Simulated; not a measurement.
# Density of states of GeSe bilayer

GeSe bilayer, a = 3.820 Å and b = 4.380 Å in the plane. A PBEsol calculation by the program (a plane-wave cutoff of 420 eV and 8 × 6 × 1 k-points). The curves are smoothed (Gaussian, σ = 0.29 eV). Zero is the top of the valence band.

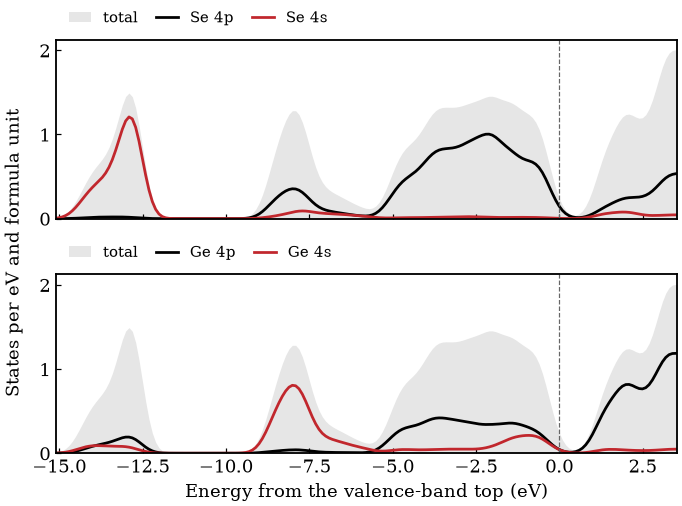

The uppermost 1 eV of the filled states is a mix of Se 4p (58 %), Ge 4p (22 %) and Ge 4s (18 %). Above the gap of 0.9 eV, the first 1.5 eV of empty states are mostly Ge 4p (66 %) with Se 4p (18 %). On a band path, which meets the edges better than this mesh, the gap is 0.8 eV. The tallest filled peak in the plot stands near −12.9 eV and is mostly Se 4s (82 %) with Ge 4p (13 %).

PBEsol as a rule gives too small a gap.

Run time: 44 s on 4 threads of Intel Xeon at 2.50GHz (Skylake/Cascade Lake), shared host (SCF, states at listed k-points and DOS, PBEsol, GeSe, 8 atoms, k-mesh 8×6×1, cutoff 420 eV).
